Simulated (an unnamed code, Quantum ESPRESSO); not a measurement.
# BaO (P6_3/mmc): third-order response

Wanted: vibrational spectra of BaO (P6_3/mmc) from linear and non-linear response.

Main program and level: Quantum ESPRESSO 8.0 development, patched; DFT LDA, scalar-relativistic, plane waves, PseudoDojo norm-conserving pseudopotentials.

### Step 1. The structure

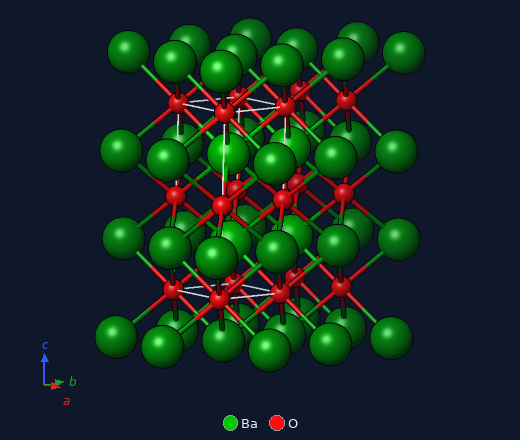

The cell as given, slightly off an axis (barium green, oxygen red). 1×2×1 cells are drawn. Some periodic images of atoms are drawn too.

Coordinates:

```cif
data_structure
_symmetry_space_group_name_H-M 'P6_3/mmc'
_symmetry_Int_Tables_number 194
_cell_length_a 3.8186
_cell_length_b 3.8186
_cell_length_c 6.6542
_cell_angle_alpha 90.000
_cell_angle_beta 90.000
_cell_angle_gamma 120.000
_cell_volume 84.03
loop_
_atom_site_label
_atom_site_type_symbol
_atom_site_symmetry_multiplicity
_atom_site_Wyckoff_symbol
_atom_site_fract_x
_atom_site_fract_y
_atom_site_fract_z
_atom_site_occupancy
Ba1 Ba 2 c 0.33333 0.66667 0.25000 1
O1 O 2 a 0.00000 0.00000 0.50000 1
```

### Step 2. A probe with smearing

Before anything dear is run, a loose run with smearing shows whether this is a metal and how far the cell is from rest.

Contents of probe.in:

```
 &control
    calculation='scf',
    prefix='x',
    outdir='./tmp',
    pseudo_dir='./pseudo',
    tprnfor=.true.,
    tstress=.true.,
    verbosity='high',
 /
 &system
    ibrav=4,
    celldm(1)=7.21617141,
    celldm(3)=1.74256033,
    nat=4,
    ntyp=2,
    ecutwfc=84.0,
    occupations='smearing',
    smearing='gaussian',
    degauss=0.01,
 /
 &electrons
    conv_thr=1.0d-07,
    mixing_beta=0.7,
    electron_maxstep=100,
 /
ATOMIC_SPECIES
 Ba    137.3270  Ba.upf
 O      15.9990  O.upf
ATOMIC_POSITIONS crystal
 Ba     0.333333330   0.666666670   0.250000000
 Ba     0.666666670   0.333333330   0.750000000
 O      0.000000000   0.000000000   0.500000000
 O      0.000000000   0.000000000   0.000000000
K_POINTS automatic
 6 6 4 0 0 0
```

Launch:

```console
> OMP_NUM_THREADS=1 mpirun -n 16 pw.x -nk 16 -in probe.in > probe.out
```

The log of the run:

```text
[banners, grids, parts of the stress and lines that vanish by symmetry left out]
Program PWSCF v.8.0dev
     bravais-lattice index     =            4
     lattice parameter (alat)  =       7.2162  a.u.
[...]
kinetic-energy cutoff     =      84.0000  Ry
     charge density cutoff     =     336.0000  Ry
     scf convergence threshold =      1.0E-07
[...]
Exchange-correlation= SLA-PW-NOGX-NOGC
                           (   1   4   0   0   0   0   0)
[...]
24 Sym. Ops., with inversion, found (12 have fractional translation)
[...]
(     0          1          0      )
                  (     0          0          1      )
[...]
(  0.0000000  1.0000000  0.0000000 )
                  (  0.0000000  0.0000000  1.0000000 )
[...]
(     0         -1          0      )       (  0.0000000 )
[...]
(     0          0          1      )
[...]
( -0.8660254 -0.5000000  0.0000000 )
                  (  0.0000000  0.0000000  1.0000000 )
[...]
number of k points=    21  Gaussian smearing, width (Ry)=  0.0100
[...]
End of self-consistent calculation
[...]
the Fermi energy is    10.1484 ev
!    total energy              =    -179.14423929 Ry
[...]
convergence has been achieved in  21 iterations
[...]
atom    1 type  1   force =     0.00000000   -0.00000000   -0.00000000
     atom    2 type  1   force =    -0.00000000   -0.00000000    0.00000000
     atom    3 type  2   force =    -0.00000000   -0.00000000   -0.00000000
     atom    4 type  2   force =     0.00000000    0.00000000   -0.00000000
[...]
Total force =     0.000000     Total SCF correction =     0.000000
[...]
total   stress  (Ry/bohr**3)                   (kbar)     P=      -54.74
[...]
XML data file, charge density, pseudopotentials, collected wavefunctions

   JOB DONE.
```

Run time: 14 s. Hardware: 16 MPI ranks of Arm Neoverse V2, shared host.

Read from the output:

- volume per atom: 21.01 Å³
- pressure: -5.474 GPa
- gap on the k-mesh: 2.323 eV

A gap of 2.3 eV opens on this mesh, so the crystal is taken as an insulator; the start stands at -5.5 GPa.

### Step 3. Relaxation

The harmonic expansion starts where the forces on the atoms vanish, and stress shifts the frequencies, so cell and atoms are relaxed with tight thresholds.

Contents of relax.in:

```
 &control
    calculation='vc-relax',
    prefix='x',
    outdir='./tmp',
    pseudo_dir='./pseudo',
    tprnfor=.true.,
    tstress=.true.,
    forc_conv_thr=2.0d-05,
    etot_conv_thr=1.0d-07,
    nstep=40,
 /
 &system
    ibrav=4,
    celldm(1)=7.21617141,
    celldm(3)=1.74256033,
    nat=4,
    ntyp=2,
    ecutwfc=84.0,
    occupations='fixed',
    nbnd=18,
 /
 &electrons
    conv_thr=1.0d-11,
    mixing_beta=0.7,
    electron_maxstep=100,
 /
 &ions
 /
 &cell
    press_conv_thr=0.2,
 /
ATOMIC_SPECIES
 Ba    137.3270  Ba.upf
 O      15.9990  O.upf
ATOMIC_POSITIONS crystal
 Ba     0.333333330   0.666666670   0.250000000
 Ba     0.666666670   0.333333330   0.750000000
 O      0.000000000   0.000000000   0.500000000
 O      0.000000000   0.000000000   0.000000000
K_POINTS automatic
 9 9 6 0 0 0
```

Launch:

```console
> OMP_NUM_THREADS=1 mpirun -n 16 pw.x -nk 16 -in relax.in > relax.out
```

The log of the run:

```text
[banners, grids, parts of the stress and lines that vanish by symmetry left out]
[banner, memory and clock lines left out]
Program PWSCF v.8.0dev

[...]
kinetic-energy cutoff     =      84.0000  Ry
     charge density cutoff     =     336.0000  Ry
     scf convergence threshold =      1.0E-11
[...]
energy convergence thresh.=      1.0E-07
     force convergence thresh. =      2.0E-05
     press convergence thresh. =      2.0E-01
     Exchange-correlation= SLA-PW-NOGX-NOGC
                           (   1   4   0   0   0   0   0)
[...]
24 Sym. Ops., with inversion, found (12 have fractional translation)
[...]
number of k points=    48
[...]
End of self-consistent calculation
[...]
highest occupied, lowest unoccupied level (ev):     8.4731   10.8364
!    total energy              =    -179.14424043 Ry
[...]
convergence has been achieved in  34 iterations
[...]
atom    1 type  1   force =     0.00000000    0.00000000   -0.00000000
     atom    2 type  1   force =     0.00000000   -0.00000000    0.00000000
     atom    3 type  2   force =     0.00000000    0.00000000   -0.00000000
     atom    4 type  2   force =     0.00000000   -0.00000000    0.00000000
     Total force =     0.000000     Total SCF correction =     0.000000
[...]
total   stress  (Ry/bohr**3)                   (kbar)     P=      -54.76
[...]
number of bfgs steps    =   0
[...]
CELL_PARAMETERS (alat=  7.21617141)
[...]
ATOMIC_POSITIONS (crystal)
Ba               0.3333333300        0.6666666700        0.2500000000
Ba               0.6666666700        0.3333333300        0.7500000000
O                0.0000000000        0.0000000000        0.5000000000
O               -0.0000000000       -0.0000000000        0.0000000000
[...]
New effective cutoffs (rho, wfc):  342.43   85.67
[...]
End of self-consistent calculation
[...]
highest occupied, lowest unoccupied level (ev):     8.8082   11.1812
!    total energy              =    -179.14917351 Ry
[...]
convergence has been achieved in   9 iterations
[...]
atom    1 type  1   force =     0.00000000    0.00000000   -0.00000000
     atom    2 type  1   force =    -0.00000000   -0.00000000    0.00000000
     atom    3 type  2   force =     0.00000000   -0.00000000    0.00000000
     atom    4 type  2   force =    -0.00000000   -0.00000000    0.00000000
     Total force =     0.000000     Total SCF correction =     0.000000
[...]
total   stress  (Ry/bohr**3)                   (kbar)     P=      -37.14
[...]
number of bfgs steps    =   1
[...]
CELL_PARAMETERS (alat=  7.21617141)
[...]
ATOMIC_POSITIONS (crystal)
[...]
New effective cutoffs (rho, wfc):  352.91   88.29
[...]
End of self-consistent calculation
[...]
highest occupied, lowest unoccupied level (ev):     9.3540   11.7384
!    total energy              =    -179.15263608 Ry
[...]
convergence has been achieved in  13 iterations
[...]
atom    1 type  1   force =    -0.00000000    0.00000000    0.00000000
     atom    2 type  1   force =     0.00000000   -0.00000000   -0.00000000
     atom    3 type  2   force =    -0.00000000   -0.00000000    0.00000000
     atom    4 type  2   force =     0.00000000   -0.00000000    0.00000000
     Total force =     0.000000     Total SCF correction =     0.000000
[...]
Total force =     0.000000     Total SCF correction =     0.000000
[...]
total   stress  (Ry/bohr**3)                   (kbar)     P=        0.13
[...]
number of bfgs steps    =   4
[...]
CELL_PARAMETERS (alat=  7.21617141)
[...]
ATOMIC_POSITIONS (crystal)
[...]
New effective cutoffs (rho, wfc):  353.62   88.48
[...]
highest occupied, lowest unoccupied level (ev):     9.4338   11.8111
!    total energy              =    -179.15269314 Ry
[...]
convergence has been achieved in   9 iterations
[...]
Total force =     0.000000     Total SCF correction =     0.000000
[...]
total   stress  (Ry/bohr**3)                   (kbar)     P=        0.02
[...]
number of bfgs steps    =   5
[...]
CELL_PARAMETERS (alat=  7.21617141)
[...]
ATOMIC_POSITIONS (crystal)
[...]
New effective cutoffs (rho, wfc):  353.70   88.53
[...]
highest occupied, lowest unoccupied level (ev):     9.4334   11.8105
!    total energy              =    -179.15269440 Ry
[...]
convergence has been achieved in   9 iterations
[...]
Total force =     0.000000     Total SCF correction =     0.000000
[...]
total   stress  (Ry/bohr**3)                   (kbar)     P=       -0.01
[...]
number of bfgs steps    =   6
[...]
small trust_radius: resetting bfgs history
[...]
CELL_PARAMETERS (alat=  7.21617141)
[...]
ATOMIC_POSITIONS (crystal)
[...]
New effective cutoffs (rho, wfc):  353.70   88.53
[...]
End of self-consistent calculation
[...]
highest occupied, lowest unoccupied level (ev):     9.4335   11.8106
!    total energy              =    -179.15269440 Ry
[...]
convergence has been achieved in   4 iterations
[...]
atom    1 type  1   force =    -0.00000000    0.00000000    0.00000000
     atom    2 type  1   force =     0.00000000    0.00000000   -0.00000000
     atom    3 type  2   force =    -0.00000000    0.00000000    0.00000000
     atom    4 type  2   force =    -0.00000000    0.00000000   -0.00000000
     Total force =     0.000000     Total SCF correction =     0.000000
[...]
total   stress  (Ry/bohr**3)                   (kbar)     P=       -0.01
[...]
bfgs converged in   8 scf cycles and   7 bfgs steps
[...]
End of BFGS Geometry Optimization
     Final enthalpy           =    -179.1526943989 Ry
     File ./tmp/x.bfgs deleted, as requested
[...]
CELL_PARAMETERS (alat=  7.21617141)
[...]
ATOMIC_POSITIONS (crystal)
[...]
O               -0.0000000000       -0.0000000000        0.5000000000
O               -0.0000000000       -0.0000000000        0.0000000000
[...]
Final scf calculation at the relaxed structure.
[...]
kinetic-energy cutoff     =      84.0000  Ry
     charge density cutoff     =     336.0000  Ry
     scf convergence threshold =      1.0E-13
[...]
press convergence thresh. =      2.0E-01
     Exchange-correlation= SLA-PW-NOGX-NOGC
                           (   1   4   0   0   0   0   0)
[...]
24 Sym. Ops., with inversion, found (12 have fractional translation)
[...]
number of k points=    48
[...]
End of self-consistent calculation
[...]
highest occupied, lowest unoccupied level (ev):     9.4335   11.8106
!    total energy              =    -179.15266962 Ry
[...]
convergence has been achieved in  37 iterations
[...]
atom    1 type  1   force =     0.00000000    0.00000000    0.00000000
     atom    2 type  1   force =    -0.00000000   -0.00000000   -0.00000000
     atom    3 type  2   force =    -0.00000000    0.00000000    0.00000000
     atom    4 type  2   force =     0.00000000   -0.00000000   -0.00000000
     Total force =     0.000000     Total SCF correction =     0.000000
[...]
total   stress  (Ry/bohr**3)                   (kbar)     P=       -0.18
[...]
XML data file, charge density, pseudopotentials, collected wavefunctions
```

Run time: 1.7 min. Hardware: 16 MPI ranks.

Step by step:

```
step  energy less that of the first step (eV)  largest force (eV/Å)  pressure (GPa)  volume (Å³)
   1                                   0.0000                0.0000           -5.48        84.03
   2                                  -0.0671                0.0000           -3.71        81.71
   3                                  -0.1142                0.0000           -0.46        78.20
   4                                  -0.1149                0.0000            0.04        77.73
   5                                  -0.1150                0.0000            0.01        77.75
   6                                  -0.1150                0.0000            0.00        77.75
   7                                  -0.1150                0.0000            0.00        77.75
   8                                  -0.1150                0.0000            0.00        77.75
   9                                  -0.1147                0.0000           -0.02        77.75
```

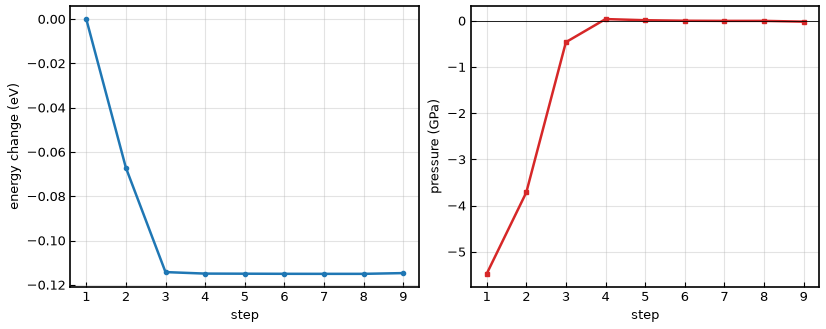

Energy and pressure along the relaxation.

```
conventional cell, symmetrised  before  after  change
                         a (Å)   3.819  3.720  -2.6 %
                         b (Å)   3.819  3.720  -2.6 %
                         c (Å)   6.654  6.489  -2.5 %
              volume (Å³/atom)   21.01  19.44  -7.5 %
```

Final coordinates:

```
Ba O
1.0
     3.71958    0.00000    0.00000
    -1.85979    3.22125    0.00000
     0.00000    0.00000    6.48914
Ba O
2 2
Direct
  0.33333 0.66667 0.25000
  0.66667 0.33333 0.75000
  0.00000 0.00000 0.50000
  0.00000 0.00000 0.00000
```

The last row of the table of steps is pw.x's closing run on a basis chosen anew for the final cell, so its energy can jump.

This step gave:

- volume per atom: 19.44 Å³
- pressure: -0.01767 GPa
- gap on the k-mesh: 2.377 eV

The volume changes by -7.5 % from the cell with which this run began.

### Step 4. Self-consistent run for the response

The response is built on this ground state, so it is converged far tighter than an energy would need. With a gap, occupations are fixed, which also allows the response to an electric field.

Contents of scf.in:

```
 &control
    calculation='scf',
    prefix='x',
    outdir='./tmp',
    pseudo_dir='./pseudo',
    tprnfor=.true.,
    tstress=.true.,
 /
 &system
    ibrav=4,
    celldm(1)=7.02899447,
    celldm(3)=1.74458859,
    nat=4,
    ntyp=2,
    ecutwfc=84.0,
    occupations='fixed',
    nbnd=18,
 /
 &electrons
    conv_thr=1.0d-12,
    mixing_beta=0.7,
    electron_maxstep=100,
 /
ATOMIC_SPECIES
 Ba    137.3270  Ba.upf
 O      15.9990  O.upf
ATOMIC_POSITIONS crystal
 Ba     0.333333333   0.666666667   0.250000000
 Ba     0.666666667   0.333333333   0.750000000
 O      0.000000000   0.000000000   0.500000000
 O      0.000000000   0.000000000   0.000000000
K_POINTS automatic
 9 9 6 0 0 0
```

Launch:

```console
> OMP_NUM_THREADS=1 mpirun -n 16 pw.x -nk 16 -in scf.in > scf.out
```

The log of the run:

```text
[banners, grids, parts of the stress and lines that vanish by symmetry left out]
[banner, memory and clock lines left out]
Program PWSCF v.8.0dev

[...]
kinetic-energy cutoff     =      84.0000  Ry
     charge density cutoff     =     336.0000  Ry
     scf convergence threshold =      1.0E-12
[...]
Exchange-correlation= SLA-PW-NOGX-NOGC
                           (   1   4   0   0   0   0   0)
[...]
24 Sym. Ops., with inversion, found (12 have fractional translation)
[...]
number of k points=    48
[...]
End of self-consistent calculation
[...]
highest occupied, lowest unoccupied level (ev):     9.4335   11.8106
!    total energy              =    -179.15266962 Ry
[...]
convergence has been achieved in  22 iterations
[...]
atom    1 type  1   force =     0.00000000    0.00000000   -0.00000000
     atom    2 type  1   force =     0.00000000   -0.00000000    0.00000000
     atom    3 type  2   force =     0.00000000    0.00000000   -0.00000000
     atom    4 type  2   force =     0.00000000   -0.00000000   -0.00000000
     Total force =     0.000000     Total SCF correction =     0.000000
[...]
total   stress  (Ry/bohr**3)                   (kbar)     P=       -0.18
[...]
XML data file, charge density, pseudopotentials, collected wavefunctions
```

Wall time 17 s (16 MPI ranks).

The cell stands at -0.018 GPa, close enough for phonons.

(Continued in part 2 of 4.)

[Host names and launcher messages were left out of these logs when they were recorded.]

[Logs are printed without paths, hosts, clocks, repeated set-up lines and the standing remarks that a program may print on its own settings, such as how far it seeks lower states.]

[Hosts, paths, dates, database ids (printed as entryN), source tags and the programs' standing remarks are cut or masked in the printed files.]
